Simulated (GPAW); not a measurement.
**Ge: plasmons and their dispersion**

What would EELS show for Ge at finite q?

Program: GPAW 26.7.0. Level of theory: DFT, PBE, plane-wave PAW (GPAW data sets), scalar-relativistic, RPA, finite momentum transfer. Results are calculated unless marked as measured.

## Step 1: Set-up

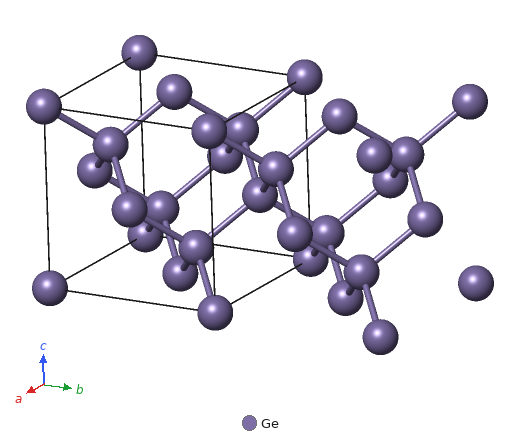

Start, viewed slightly off an axis; germanium purple. 1×2×1 cells are drawn. This picture shows the conventional cell, with its axes. Bonds to atoms that aren't drawn are left out. Some periodic images of atoms are drawn too.

## Step 2: Ground state

First the ground state: is it a metal or has it a gap?

This step: DFT, PBE, plane-wave PAW (GPAW data sets), scalar-relativistic, ground state (GPAW 26.7.0).

The input, gs.py:

```python
from ase import Atoms
from ase.dft.bandgap import bandgap
from gpaw import GPAW, PW, FermiDirac

atoms = Atoms(['Ge', 'Ge'],
              cell=[[0.000000000000, 2.828910000000, 2.828910000000],
                    [2.828910000000, 0.000000000000, 2.828910000000],
                    [2.828910000000, 2.828910000000, 0.000000000000]],
              scaled_positions=[[0.750000000000, 0.750000000000, 0.750000000000],
                                [0.500000000000, 0.500000000000, 0.500000000000]],
              pbc=[True, True, True])
atoms.calc = GPAW(mode=PW(500), xc='PBE', kpts={'size': (8, 8, 8), 'gamma': True},
                  occupations=FermiDirac(0.05), maxiter=150, txt='gs.txt')
print('energy (eV)', atoms.get_potential_energy())
print('Fermi level (eV)', atoms.calc.get_fermi_level())
print('valence electrons', atoms.calc.get_number_of_electrons())
print('gap (eV)', bandgap(atoms.calc, output=None)[0])
print('direct gap (eV)', bandgap(atoms.calc, direct=True, output=None)[0])
atoms.calc.write('gs.gpw')
```

The run is started by

```bash
$ OMP_NUM_THREADS=1 python gs.py
```

Numbers of over 12 decimals in the logs are rounded to 6 here.

Output:

```text
__  _  _
 | _ |_)|_||  |
 |__||  | ||/\| - 26.7.0

Versions:
  Python: 3.12.14
  ASE:    3.29.0
  Numpy:  2.5.5
  Scipy:  1.18.1
  Libxc:  7.0.0

Input parameters:
  mode=PW(ecut=500.0),
  kpts=MonkhorstPack(size=(8, 8, 8), gamma=True),
  maxiter=150,
  occupations=Occupations(name='fermi-dirac', width=0.05, fixmagmom=False),
  xc=XC(name='PBE')

Diagonalizing LCAO Hamiltonian
Converting LCAO to pw mode

           Ge

[...]
|          1 |         5.979 |     1.571 |
|          2 |         5.979 |     1.571 |
[...]
|          6 |         8.538 |     0.000 |
|          7 |         8.538 |     0.000 |

Gap: 0.091 eV
Transition (v -> c):
  (s=0, k=0, n=3, [0.00, 0.00, 0.00]) -> (s=0, k=0, n=4, [0.00, 0.00, 0.00])
No difference between direct/indirect transitions

--- standard output ---
energy (eV) -8.993628
Fermi level (eV) 6.044213
valence electrons 8.0
gap (eV) 0.090988
direct gap (eV) 0.090988
[key lines of the parts left out:]
Converged in 8 steps
Free energy:      -8.993963
dipole moment: (3.698818, 3.698818, 3.698818)  # |e|*Ang
```

Run time: 5 s. Hardware: 1 thread of Arm Neoverse V2, shared host; peak memory 0.13 GiB.

This step gave:

| Item | Value |
| --- | --- |
| energy | -8.994 eV |
| Fermi energy | 6.044 eV |
| electrons | 8 |

The gap, 0.09 eV, is so small that the occupations stay smeared.

## Step 3: Bands for the response

The response needs many more empty bands than the density does.

This step: DFT, PBE, plane-wave PAW (GPAW data sets), scalar-relativistic, bands at fixed density (GPAW 26.7.0).

The input, nscf.py:

```python
from ase.dft.bandgap import bandgap
from gpaw import GPAW, FermiDirac

calc = GPAW('gs.gpw').fixed_density(kpts={'size': (14, 14, 14), 'gamma': True}, nbands=49, convergence={'bands': 43},
                                    occupations=FermiDirac(0.05), txt='nscf.txt')
print('gap (eV)', bandgap(calc, output=None)[0])
print('direct gap (eV)', bandgap(calc, direct=True, output=None)[0])
print('top band over the Fermi level (eV)', min(calc.get_eigenvalues(kpt=k)[42] for k in range(len(calc.get_ibz_k_points()))) - calc.get_fermi_level())
calc.write('full.gpw', mode='all')
```

The run is started by

```bash
$ OMP_NUM_THREADS=1 python nscf.py
```

Output:

```text
Diagonalizing LCAO Hamiltonian
Converting LCAO to pw mode
convergence criteria:
- Maximum integral of absolute [eigenst]ate change: 4e-08 eV^2 / valence electron
maximum number of iterations: 150

SCF iterations
|iter     |      energy | eigst |  dens |
|iter:   1||             | +4.14 |       |
|iter:   2||             | +2.77 |       |
|iter:   3||             | +1.69 |       |
[...]
|iter:  11||             | -6.37 |       |
|iter:  12||             | -7.06 |       |
|iter:  13||             | -7.63c|       |
SCF steps: 13
  __  _  _
 | _ |_)|_||  |
 |__||  | ||/\| - 26.7.0

Versions:
  Python: 3.12.14
  ASE:    3.29.0
  Numpy:  2.5.5
  Scipy:  1.18.1
  Libxc:  7.0.0

Input parameters:
  mode=PW(ecut=500.0),
  convergence={'bands': 43},
  gpts=array([21, 21, 21]),
  kpts=MonkhorstPack(size=(14, 14, 14), gamma=True),
  maxiter=150,
  nbands=49,
  occupations=Occupations(name='fermi-dirac', width=0.05, fixmagmom=False),
  parallel={},
  xc=XC(name='PBE')

--- standard output ---
gap (eV) 0.090988
direct gap (eV) 0.090988
top band over the Fermi level (eV) 40.506123
```

Run time: 2 min. Hardware: 1 thread; peak memory 0.25 GiB.

## Step 4: Loss at finite momentum

The inverse dielectric function at finite momentum is what electrons and inelastic X-rays measure.

This step: DFT, PBE, plane-wave PAW (GPAW data sets), scalar-relativistic, RPA, finite momentum transfer (GPAW 26.7.0).

The input, eels.py:

```python
import numpy as np
from gpaw.response.df import DielectricFunction

df = DielectricFunction('full.gpw', frequencies={'type': 'nonlinear', 'domega0': 0.03, 'omega2': 8},
                        ecut=60,
                        eta=0.2,
                        nbands=43,
                        txt='df.txt')
for i, q_c in enumerate([[0.0714285714, 0.0000000000, 0.0000000000], [0.1428571429, 0.0000000000, 0.0000000000], [0.2142857143, 0.0000000000, 0.0000000000], [0.2857142857, 0.0000000000, 0.0000000000], [0.3571428571, 0.0000000000, 0.0000000000]]):
    df.get_eels_spectrum(xc='RPA', q_c=np.array(q_c), filename=f'eels_{i}.csv')
```

The run is started by

```bash
$ OMP_NUM_THREADS=1 python eels.py
```

Output:

```text
Using integrator: PointIntegrator
NonLinearFrequencyDescriptor(from 0.000 to 57.539 eV, 483 points)
Nonperiodic BCs:  [False False False]
Using integrator: PointIntegrator
NonLinearFrequencyDescriptor(from 0.000 to 57.539 eV, 483 points)
Nonperiodic BCs:  [False False False]
Using integrator: PointIntegrator

Calculating chi0 body with:
    Ground state adapter containing:
    Number of spins: 1
    Number of kpoints: 2744
    Number of irreducible kpoints: 104
    Number of completely occupied states: 1
    Number of partially occupied states: 6

    Linear response parametrization:
    q_c: [0.0714285714, 0.0, 0.0]
    Number of frequency points: 483
    Planewave cutoff: 60.0
    Number of bands: 43
    Number of planewaves: 58
    Broadening (eta): 0.2

Integrating chi0 body.

Symmetries of q_c:
    Direct symmetries (Uq -> q): 6
    Indirect symmetries (TUq -> q): 0
In total 6 allowed symmetries.

560 groups of equivalent kpoints. 79.591837% reduction.

Integral kind: spectral function
```

Wall time 2.5 min (1 thread); peak memory 0.24 GiB.

Read-outs, printed or worked out from the files:

| Property | Result |
| --- | --- |
| centre of weight of the strongest loss peak in the window | 16.80 eV |

The loss function −Im 1/ε(q,E) has structure finer than the step of the table below, so its rows give means over 5 eV, whole bins alone (the curve runs from 0 to 36 eV). Peaks (eV: height): q = 0.14 Å⁻¹ 16.9: 3.49; q = 0.27 Å⁻¹ 17.1: 3.63; q = 0.41 Å⁻¹ 17.9: 3.74; q = 0.55 Å⁻¹ 17.9: 3.56; q = 0.69 Å⁻¹ 18.0: 2.88.

The momentum lies along (-0.58, 0.58, 0.58); sum at mesh points, not converged in k. Loss function −Im 1/ε(q,E) against energy loss; means over each step:

| energy loss (eV) | q = 0.14 Å⁻¹ | q = 0.27 Å⁻¹ | q = 0.41 Å⁻¹ | q = 0.55 Å⁻¹ | q = 0.69 Å⁻¹ |
| --- | --- | --- | --- | --- | --- |
| 5 | 0.0783 | 0.0747 | 0.0710 | 0.0678 | 0.0656 |
| 10 | 0.361 | 0.342 | 0.318 | 0.292 | 0.262 |
| 15 | 2.30 | 2.15 | 1.88 | 1.53 | 1.18 |
| 20 | 1.46 | 1.55 | 1.71 | 1.91 | 2.04 |
| 25 | 0.235 | 0.253 | 0.286 | 0.338 | 0.422 |
| 30 | 0.0639 | 0.0651 | 0.0664 | 0.0697 | 0.0773 |

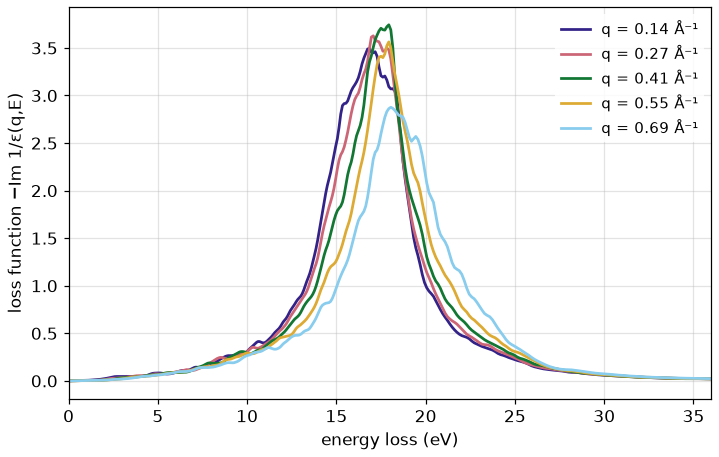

Loss function −Im 1/ε(q,E) against energy loss.

## Step 5: Loss with ALDA

ALDA on top of RPA lets exchange and correlation respond too.

This step: DFT, PBE, plane-wave PAW (GPAW data sets), scalar-relativistic, linear-response TDDFT with the ALDA kernel, finite momentum transfer (GPAW 26.7.0).

Edit eels.py of step 4 so:

```diff
@@ -9,2 +9,2 @@
 for i, q_c in enumerate([[0.0714285714, 0.0000000000, 0.0000000000], [0.1428571429, 0.0000000000, 0.0000000000], [0.2142857143, 0.0000000000, 0.0000000000], [0.2857142857, 0.0000000000, 0.0000000000], [0.3571428571, 0.0000000000, 0.0000000000]]):
-    df.get_eels_spectrum(xc='RPA', q_c=np.array(q_c), filename=f'eels_{i}.csv')
+    df.get_eels_spectrum(xc='ALDA', q_c=np.array(q_c), filename=f'eels_{i}.csv')
```

The run is started by

```bash
$ OMP_NUM_THREADS=1 python eels.py
```

Output:

```text
Using integrator: PointIntegrator
NonLinearFrequencyDescriptor(from 0.000 to 57.539 eV, 483 points)
Nonperiodic BCs:  [False False False]
Using integrator: PointIntegrator
NonLinearFrequencyDescriptor(from 0.000 to 57.539 eV, 483 points)
Nonperiodic BCs:  [False False False]
Using integrator: PointIntegrator

Calculating chi0 body with:
    Ground state adapter containing:
    Number of spins: 1
    Number of kpoints: 2744
    Number of irreducible kpoints: 104
    Number of completely occupied states: 1
    Number of partially occupied states: 6

    Linear response parametrization:
    q_c: [0.0714285714, 0.0, 0.0]
    Number of frequency points: 483
    Planewave cutoff: 60.0
    Number of bands: 43
    Number of planewaves: 58
    Broadening (eta): 0.2

Integrating chi0 body.

Symmetries of q_c:
    Direct symmetries (Uq -> q): 6
    Indirect symmetries (TUq -> q): 0
In total 6 allowed symmetries.

560 groups of equivalent kpoints. 79.591837% reduction.

Integral kind: spectral function
```

It took 2.7 min on 1 thread; peak memory 0.5 GiB.

Read-outs, printed or worked out from the files:

| Item | Value |
| --- | --- |
| centre of weight of the strongest loss peak in the window | 16.99 eV |

The loss function −Im 1/ε(q,E) has structure finer than the step of the table below, so its rows give means over 2.5 eV, whole bins alone (the curve runs from 0 to 36 eV). Peaks (eV: height): q = 0.14 Å⁻¹ 17.17: 4.02; q = 0.27 Å⁻¹ 17.07: 4.11; q = 0.41 Å⁻¹ 17.83: 4.20; q = 0.55 Å⁻¹ 17.94: 3.89; q = 0.69 Å⁻¹ 18.05: 3.15.

The momentum lies along (-0.58, 0.58, 0.58); sum at mesh points, not converged in k. Table of loss function −Im 1/ε(q,E) by energy loss; means over each step:

| energy loss (eV) | q = 0.14 Å⁻¹ | q = 0.27 Å⁻¹ | q = 0.41 Å⁻¹ | q = 0.55 Å⁻¹ | q = 0.69 Å⁻¹ |
| --- | --- | --- | --- | --- | --- |
| 2.5 | 0.0311 | 0.0243 | 0.0198 | 0.0175 | 0.0158 |
| 5.0 | 0.0677 | 0.0701 | 0.0699 | 0.0695 | 0.0709 |
| 7.5 | 0.154 | 0.158 | 0.152 | 0.149 | 0.147 |
| 10.0 | 0.312 | 0.301 | 0.301 | 0.294 | 0.280 |
| 12.5 | 0.735 | 0.688 | 0.618 | 0.540 | 0.472 |
| 15.0 | 2.36 | 2.09 | 1.73 | 1.38 | 1.12 |
| 17.5 | 3.59 | 3.63 | 3.60 | 3.31 | 2.68 |
| 20.0 | 1.14 | 1.25 | 1.46 | 1.80 | 2.22 |
| 22.5 | 0.397 | 0.437 | 0.505 | 0.621 | 0.824 |
| 25.0 | 0.178 | 0.188 | 0.207 | 0.240 | 0.281 |
| 27.5 | 0.0810 | 0.0848 | 0.0905 | 0.0967 | 0.108 |
| 30.0 | 0.0448 | 0.0460 | 0.0478 | 0.0517 | 0.0597 |
| 32.5 | 0.0260 | 0.0261 | 0.0271 | 0.0293 | 0.0327 |

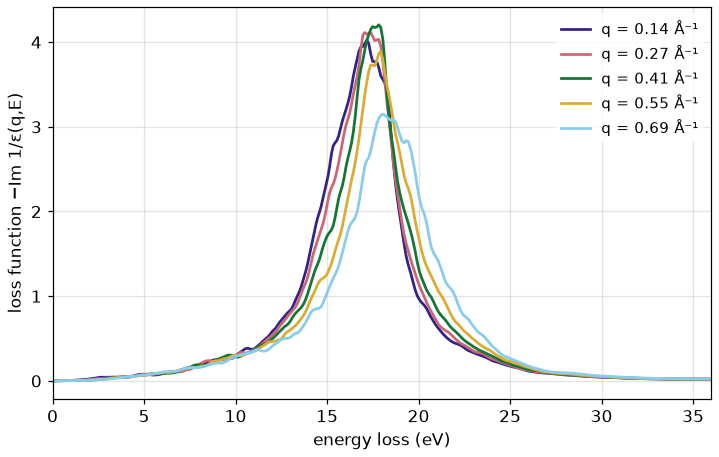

Loss function −Im 1/ε(q,E), plotted against energy loss.

The centre of weight of the strongest loss peak goes from 16.8 to 17.0 eV, at about the same cost with the bands' step included (this step alone took 2.7 min, against 2.5 min).

## Step 6: Results

```
centre of weight of the strongest loss peak in the window (loss at finite momentum, q = 0.14 per Å) : 16.8 eV
centre of weight of the strongest loss peak in the window (loss with ALDA, q = 0.14 per Å)          : 17.0 eV
```

The centre of weight of the loss peak moves in “loss with ALDA” (+1 %). At q = 0.14 Å⁻¹ the loss function has distinct maxima near 16.8 eV. Loss at finite momentum: the centre of weight of the main loss peak, taken over the points above half height, moves from 16.8 eV at q = 0.14 Å⁻¹ to 18.5 eV at 0.69 Å⁻¹. Loss with ALDA: the centre of weight of the main loss peak, taken over the points above half height, moves from 17.0 eV at q = 0.14 Å⁻¹ to 18.4 eV at 0.69 Å⁻¹. Heights and fine structure depend on the k-mesh and the broadening typed. The window ends at 36 eV, and stronger loss can lie above it. 

[Machine, clock and banner lines and Python warnings are left out of the logs.]

[Logs are printed without paths, hosts, clocks, repeated set-up lines and the standing remarks that a program may print on its own settings, such as how far it seeks lower states.]

[Hosts, paths, dates, database ids (printed as entryN), source tags and the programs' standing remarks are cut or masked in the printed files.]
